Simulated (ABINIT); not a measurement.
# Excitons of GaAs (F-43m): kernels and approximations

Aim: the absorption spectrum of GaAs (F-43m) with electron-hole interaction, and what each part of the kernel does.

Method: PBE and many-body steps on it, plane waves, in ABINIT 10.8.3.

## 1. Starting point

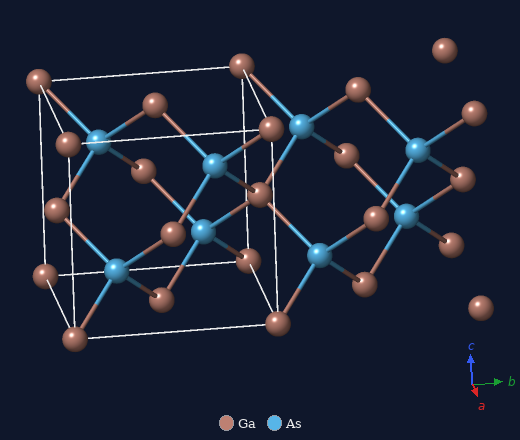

The starting structure, seen slightly off an axis (gallium pink, arsenic blue). 1×2×1 cells are drawn. This picture shows the conventional cell, with its axes. Bonds to atoms that aren't drawn are left out. Some periodic images of atoms are drawn too.

The cell and positions come from the Crystallography Open Database and are kept as given unless a step says otherwise.

## 2. Empty states on the mesh, 4×4×4 mesh, 132 bands

This step: ABINIT 10.8.3; DFT, PBE, plane waves, norm-conserving pseudopotentials.

The sums over transitions need many empty states on a uniform mesh; this step solves for them.

The input, run.abi:

```
acell 3*1.0 Angstrom
rprim 
  0.000000000000 2.826850000000 2.826850000000
  2.826850000000 0.000000000000 2.826850000000
  2.826850000000 2.826850000000 0.000000000000
ntypat 2
znucl 31 33
natom 2
typat 1 2
xred 
  0.000000000000 0.000000000000 0.000000000000
  0.250000000000 0.250000000000 0.250000000000
pp_dirpath "pseudos"
pseudos "Ga.upf, As.upf"
ecut 45
ngkpt 4 4 4
nshiftk 1
shiftk 0 0 0
kptopt 1
chksymbreak 0
irdden 1
istwfk *1
nband 132
prtvol 0
optdriver 6
gwr_task "HDIAGO"
paral_kgb 0
occopt 1
indata_prefix "in"
outdata_prefix "out"
tmpdata_prefix "tmp"
```

Command:

```
$ OMP_NUM_THREADS=1 mpirun -n 4 abinit run.abi > log
```

Log:

```text
.Version 10.8.3 of ABINIT. v10.8.2 released Aug 2026.

 Symmetries : space group F-4 3 m (#216); Bravais cF (face-center cubic)
[... echo of the input left out ...]
== DATASET  1 ==================================================================
-   mpi_nproc: 4, omp_nthreads: 1 (-1 if OMP is not activated)

--- !DatasetInfo
iteration_state: {dtset: 1, }
dimensions: {natom: 2, nkpt: 8, mband: 132, nsppol: 1, nspinor: 1, nspden: 1, mpw: 4477, }
cutoff_energies: {ecut:  45.0, pawecutdg:  -1.0, }
[...]
Direct band gap semiconductor
 Fundamental gap:     0.508 (eV)
   VBM:     5.666 (eV) at k: [ 0.0000E+00,  0.0000E+00,  0.0000E+00]
   CBM:     6.174 (eV) at k: [ 0.0000E+00,  0.0000E+00,  0.0000E+00]
 Direct gap:         0.508 (eV) at k: [ 0.0000E+00,  0.0000E+00,  0.0000E+00]

== END DATASET(S) ==============================================================
================================================================================

 -outvars: echo values of variables after computation  --------
           etotal      0.0000000000E+00
            nband         132
             nkpt           8
          spgroup         216
 [... the other variables as echoed above ...]

 Calculation completed.
```

It took 2 min on 4 MPI ranks of Arm Neoverse V1, shared host; peak memory 4.4 GiB.

Numbers from this step:

```yaml
gap: 0.5078 eV
k_of_the_valence_top: 0, 0, 0
k_of_the_conduction_bottom: 0, 0, 0
least_direct_gap: 0.5078 eV
k_points_computed: 8
lowest_point_of_the_top_converged_band_above_the_valence_top: 87.1279 eV
```

On this mesh the gap is 0.508 eV.

The density comes from a self-consistent run that is not shown.

## 3. Screening, 4×4×4 mesh, 124 bands, screening to 163.3 eV

The RPA dielectric matrix is built and inverted for each q.

This step: RPA screening on PBE, plane waves, norm-conserving pseudopotentials.

Changes to run.abi since step 2:

```diff
@@ -20,10 +20,11 @@
 chksymbreak 0
-irdden 1
 istwfk *1
-nband 132
-prtvol 0
-optdriver 6
-gwr_task "HDIAGO"
-paral_kgb 0
 occopt 1
+irdwfk 1
+optdriver 3
+nband 124
+ecuteps 6
+inclvkb 2
+awtr 1
+symchi 1
 indata_prefix "in"
```

Log:

```text
.Version 10.8.3 of ABINIT. v10.8.2 released Aug 2026.

 Symmetries : space group F-4 3 m (#216); Bravais cF (face-center cubic)
[... echo of the input left out ...]
== DATASET  1 ==================================================================
-   mpi_nproc: 4, omp_nthreads: 1 (-1 if OMP is not activated)

--- !DatasetInfo
iteration_state: {dtset: 1, }
dimensions: {natom: 2, nkpt: 8, mband: 124, nsppol: 1, nspinor: 1, nspden: 1, mpw: 4477, }
cutoff_energies: {ecut:  45.0, pawecutdg:  -1.0, }
[...]
--------------------------------------------------------------------------------
[... chi0 elements left out ...]
 For q-point:  0.000010 0.000020 0.000030
  dielectric constant = 140.6758
  dielectric constant without local fields = 149.5654

  Average fulfillment of the sum rule on Im[epsilon] for q-point    1 :     36.51  [%]
[... wings left out ...]
  q-point number  2        q = ( 0.250000, 0.000000, 0.000000) [r.l.u.]
--------------------------------------------------------------------------------
[... chi0 elements left out ...]
  Average fulfillment of the sum rule on Im[epsilon] for q-point    2 :     42.57  [%]

 [... 6 further q-points ...]
```

Elapsed: 58 s, on 4 MPI ranks; peak memory 1.2 GiB; 3.9 min of CPU time.

This step gave:

| Item | Value |
| --- | --- |
| ε∞ with local fields, on this mesh, along the program's q direction | 140.7 |
| the same without local fields | 149.6 |
| plasma frequency | 36.65 eV |
| plane waves in the screening matrix | 181 |

Local fields lower ε∞ by 6 %. The value itself is an artefact of the mesh, where one narrow direct gap carries too much weight.

## 4. Self-energy, 4×4×4 mesh, 124 bands, screening to 163.3 eV

The self-energy is evaluated for the states that the input lists, and the levels follow from it, in one-shot runs by the linearised quasiparticle equation.

This step: G0W0 on PBE, plane waves, norm-conserving pseudopotentials.

Changes to run.abi since step 3:

```diff
@@ -23,8 +23,15 @@
 irdwfk 1
-optdriver 3
+optdriver 4
 nband 124
+gwcalctyp 0
+ecutsigx 45
+symsigma 1
+nkptgw 1
+kptgw 
+  0.0000000000 0.0000000000 0.0000000000
+bdgw 
+  20 26
 ecuteps 6
-inclvkb 2
-awtr 1
-symchi 1
+irdscr 1
+ppmodel 1
 indata_prefix "in"
```

Log:

```text
.Version 10.8.3 of ABINIT. v10.8.2 released Aug 2026.

 Symmetries : space group F-4 3 m (#216); Bravais cF (face-center cubic)
[... echo of the input left out ...]
== DATASET  1 ==================================================================
-   mpi_nproc: 4, omp_nthreads: 1 (-1 if OMP is not activated)

--- !DatasetInfo
iteration_state: {dtset: 1, }
dimensions: {natom: 2, nkpt: 8, mband: 124, nsppol: 1, nspinor: 1, nspden: 1, mpw: 4477, }
cutoff_energies: {ecut:  45.0, pawecutdg:  -1.0, }
[...]
24   9.403 -11.528  -7.015  -4.348   0.802  -0.246 -11.396   0.132   9.535
       25   9.403 -11.528  -7.015  -4.348   0.802  -0.246 -11.396   0.132   9.535
       26   9.403 -11.528  -7.015  -4.348   0.802  -0.246 -11.396   0.132   9.535

== END DATASET(S) ==============================================================
================================================================================

 -outvars: echo values of variables after computation  --------
           etotal      0.0000000000E+00
            nband         124
             nkpt           8
          spgroup         216
 [... the other variables as echoed above ...]

 Calculation completed.
```

Wall time 7.4 s (4 MPI ranks); peak memory 0.83 GiB.

This step gave:

- G0W0 gap on the points computed: 1.133 eV
- starting gap on the mesh: 0.5078 eV
- k of the valence top: 0, 0, 0
- k of the conduction bottom: 0, 0, 0
- least direct G0W0 gap on the computed points: 1.133 eV

The gap on the mesh goes from 0.51 eV to 1.13 eV, a correction of +0.63 eV.

The gap opens by 0.625 eV; the next steps shift the empty bands rigidly by 0.625 eV.

## 5. Excitons

Light makes an electron and a hole together. The Bethe-Salpeter equation adds their screened attraction and their exchange, in a window of bands around the gap.

This step: Bethe-Salpeter equation on PBE with a scissors shift, plane waves, norm-conserving pseudopotentials.

Changes to run.abi since step 4:

```diff
@@ -23,15 +23,17 @@
 irdwfk 1
-optdriver 4
-nband 124
-gwcalctyp 0
-ecutsigx 45
-symsigma 1
-nkptgw 1
-kptgw 
-  0.0000000000 0.0000000000 0.0000000000
-bdgw 
-  20 26
-ecuteps 6
+optdriver 99
+bs_calctype 1
+mbpt_sciss 0.625 eV
+bs_loband 20
+nband 24
+bs_exchange_term 1
+bs_coulomb_term 11
+bs_coupling 0
+bs_algorithm 1
+bs_freq_mesh 0 4 0.05 eV
+zcut 0.1 eV
+ecuteps 3
+ecutwfn 22.5
+inclvkb 2
 irdscr 1
-ppmodel 1
 indata_prefix "in"
```

Log:

```text
.Version 10.8.3 of ABINIT. v10.8.2 released Aug 2026.

 Symmetries : space group F-4 3 m (#216); Bravais cF (face-center cubic)
[... echo of the input left out ...]
== DATASET  1 ==================================================================
-   mpi_nproc: 4, omp_nthreads: 1 (-1 if OMP is not activated)

--- !DatasetInfo
iteration_state: {dtset: 1, }
dimensions: {natom: 2, nkpt: 8, mband: 24, nsppol: 1, nspinor: 1, nspden: 1, mpw: 1588, }
cutoff_energies: {ecut:  22.5, pawecutdg:  -1.0, }
electrons: {nelect:   4.40000000E+01, charge:   0.00000000E+00, occopt:   1.00000000E+00, tsmear:   1.00000000E-02, }

 Exciton: Calculation of dielectric properties by solving the Bethe-Salpeter equation
 in frequency domain and reciprocal space on a transitions basis set.
 Based on a program developed by L. Reining, V. Olevano, F. Sottile,
 S. Albrecht, and G. Onida. Incorporated in ABINIT by M. Giantomassi.

.Using double precision arithmetic ; gwpc =  8

[... cell and pseudopotentials left out ...]
--------------------------------------------------------------------------------

 ==== K-mesh for the wavefunctions ====
 Number of points in the irreducible wedge :     8
[... list of points left out ...]
 Together with 24 symmetry operations and time-reversal symmetry
 yields    64 points in the full Brillouin Zone.

 ==== Q-mesh for the screening function ====
 Number of points in the irreducible wedge :     8
[... list of points left out ...]
 Together with 24 symmetry operations and time-reversal symmetry
 yields    64 points in the full Brillouin Zone.

 vcoul_init : cutoff-mode = AUXILIARY_FUNCTION
 q-points for optical limit:   1
     1)      0.000010    0.000020    0.000030
 setmesh: FFT mesh size selected  =    24x   24x   24
          total number of points  =        13824

 ==== Fundamental parameters for the solution of the Bethe-Salpeter equation: ====
 Algorithm: Direct diagonalization.
 Dimension of the v, W matrices,  npweps  = 65
 Cutoff for the wavefunctions,    npwwfn  = 1471
 Number of k-points in the IBZ,   nkibz   = 8
 Highest empty band included,     nband   = 24
 === Spin UP ===
 Number of resonant transitions          384
 Lowest occupied state                   20
 Highest occupied state                  22
 Lowest unoccupied state                 23
 Highest unoccupied state                24
 Minimum frequency [eV]           Emin    =   0.00
 Maximum frequency [eV]           Emax    =   4.00
 Frequency step [eV]              dE      =   0.05
 Lorentzian broadening [eV]       eta     =   0.10
 RPA L0 with KS energies and KS wavefunctions
 Scissors operator energy [eV] =          0.62
 Local fields effects (v term) included
 Excitonic effects (W term) included
 Full W_GG' included
 W is read from an external SCR file
 Resonant-only calculation (Hermitian case)

 Calculating epsilon_Macro(q-->0,w), along the following directions:
 q = (  0.981728  0.000000  0.000000) [r.l.u.]
 q = (  0.000000  0.981728  0.000000) [r.l.u.]
 q = (  0.000000  0.000000  0.981728) [r.l.u.]
 q = (  0.000000  0.850201  0.850201) [r.l.u.]
 q = (  0.850201  0.000000  0.850201) [r.l.u.]
 q = (  0.850201  0.850201  0.000000) [r.l.u.]
 Number of electrons calculated from density =   43.3868; Expected =   44.0000
 average of density, n =  0.142306
 r_s =    1.1882
 omega_plasma =   36.3887 [eV]

. Writing resonant excitonic Hamiltonian on file out_BSR; file size=   0.00 [Gb].
 Direct diagonalization of the resonant excitonic Hamiltonian, Matrix size= 384
. Using LAPACK sequential version.
 Excitonic eigenvalues in eV up to n=   32
   1.12244   1.12271   1.12275   2.64218   2.65362   2.65395   2.68210   2.69377
   2.69398   2.72834   2.72839   2.75141   2.75145   2.75289   2.75503   2.75507
   2.75742   2.75755   2.75757   2.75992   2.75996   2.79258   2.79322   2.79325
   2.79420   2.79442   2.79444   4.26683   4.26866   4.27616   4.28136   4.28410

 First excitonic eigenvalue=    1.12 [eV]
 Last  excitonic eigenvalue=   12.23 [eV]

 GW  direct gap       1.13  0.00 [eV]
 EXC direct gap       1.12  0.00 [eV]
 EXC binding energy   0.01  0.00 [eV]

 Excitonic eigenvalues up to the GW energy gap [eV]
  1 (  1.12  0.00)
  2 (  1.12  0.00)
  3 (  1.12  0.00)

 Macroscopic dielectric function:
 omega [eV] <KS_RPA_nlf>  <GW_RPA_nlf>  <BSE>
   0.0000 150.6474   0.0000  78.1104   0.0000  82.7240   0.0000
   0.0500 151.6684   4.8478  78.2247   0.4724  82.8505   0.5229
   0.1000 154.8089  10.2170  78.5702   0.9553  83.2327   1.0577
   0.1500 160.3075  16.7678  79.1541   1.4600  83.8790   1.6170
   0.2000 168.5768  25.5038  79.9893   1.9987  84.8036   2.2148
   0.2500 180.1788  38.1579  81.0946   2.5861  86.0279   2.8677
   0.3000 195.5801  57.9971  82.4958   3.2398  87.5811   3.5956
   0.3500 213.9025  91.4993  84.2278   3.9820  89.5024   4.4241
   0.4000 227.4966 150.8016  86.3359   4.8417  91.8436   5.3862
   0.4500 203.9712 247.1275  88.8801   5.8575  94.6723   6.5264

 Writing KS-RPA macroscopic dielectric function without local fields to file: out_RPA_NLF_MDF
 Writing GW-RPA macroscopic dielectric function without local fields to file: out_GW_NLF_MDF
 Writing EXC Macroscopic dielectric function to file: out_EXC_MDF

== END DATASET(S) ==============================================================
================================================================================

 -outvars: echo values of variables after computation  --------
           etotal      0.0000000000E+00
            nband          24
             nkpt           8
          spgroup         216
 [... the other variables as echoed above ...]

 Calculation completed.
```

Run time: 7.5 s. Hardware: 4 MPI ranks; peak memory 0.39 GiB.

This step gave:

```
direct gap of the transition levels                            : 1.133 eV
transitions in the window                                      : 384
first strong exciton (over a fiftieth of the strongest listed) : 1.122 eV
lowest state                                                   : 1.122 eV
binding of the lowest state below the direct gap               : 0.01056 eV
Coulomb term of one mesh cell                                  : 0.02041 eV
```

The binding is 0.52 times the screened Coulomb term of one mesh cell (0.02 eV), so it is not shown settled.

The lowest state lies at 1.122 eV, 0.011 eV under the direct gap.

Lines within 3 meV are set at the lowest of them, and the highest group, which the list may cut short, is left out; lines within 3 meV are set at the lowest of them, and the highest group, which the list may cut short, is left out. Exciton lines, with heights relative to the strongest:

| position (eV) | lines merged | oscillator strength, relative |
| --- | --- | --- |
| 1.122 | 3 | 100 |
| 2.642 | 1 | 15 |
| 2.654 | 2 | 25 |
| 2.682 | 1 | 0.0 |
| 2.694 | 2 | 1.3 |

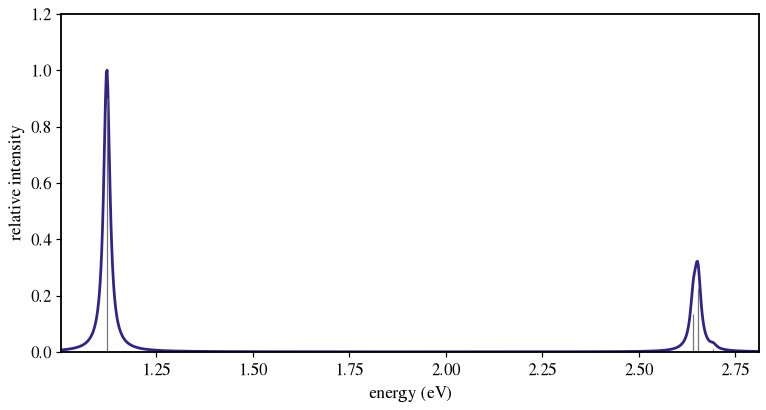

The exciton spectrum, broadened with Lorentzians of width 0.020 eV; bars mark the lines.

The ε₂ has structure finer than the step of the table below, so its rows give means over 0.5 eV, whole bins alone (the curve runs from 0 to 3.95 eV). Peaks (eV: height): BSE 1.10: 343, 2.65: 156; no electron-hole interaction 1.15: 324, 2.75: 160; Kohn-Sham, no shift 0.50: 329, 2.15: 154.

Mean over the three Cartesian directions of q; broadening 0.1 eV; transition window only. Limits: finite bands, cutoff and mesh; no spin-orbit coupling; coarse k mesh; exciton not shown settled in the k mesh. Table of ε₂ by photon energy; means over each step:

| photon energy (eV) | BSE | no electron-hole interaction | Kohn-Sham, no shift |
| --- | --- | --- | --- |
| 0.5 | 9.54 | 8.49 | 156 |
| 1.0 | 159 | 145 | 17.1 |
| 1.5 | 37.9 | 37.6 | 7.44 |
| 2.0 | 8.99 | 7.63 | 70.9 |
| 2.5 | 67.6 | 44.3 | 18.3 |
| 3.0 | 23.2 | 46.4 | 4.07 |
| 3.5 | 4.08 | 4.79 | 14.9 |

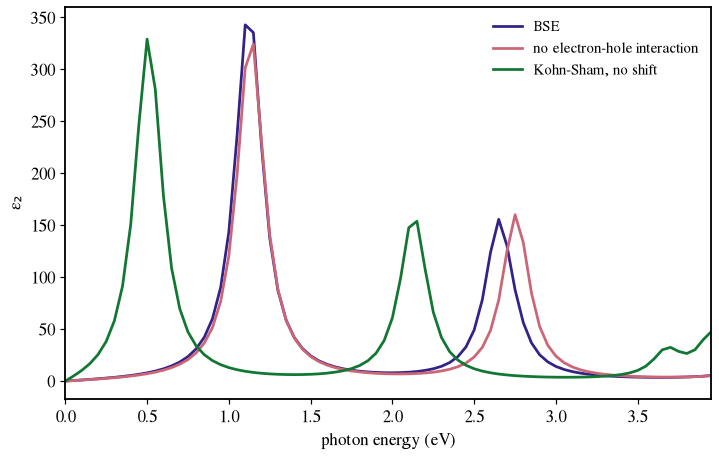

ε₂ against photon energy.

(Continued in part 2 of 4.)

[Paths, hosts, dates, memory and timing lines, banners, echoed tables and standing remarks are left out of the program output.]

[Logs are printed without paths, hosts, clocks, repeated set-up lines and the standing remarks that a program may print on its own settings, such as how far it seeks lower states.]

[Runs of the session that timed out or met a known fault of the program may be left out.]

[Hosts, paths, dates, database ids (printed as entryN), source tags and the programs' standing remarks are cut or masked in the printed files.]

[G0W0 gaps are taken among the corrected bands and points alone; a level outside them can change the order at an edge.]

[Where the unnamed code stands beside ABINIT at settings called matched, ABINIT's density can come from a denser mesh and the files from another edition; pairs whose starting gaps differed by over 0.03 eV were left out, so agreement reads better than it is.]
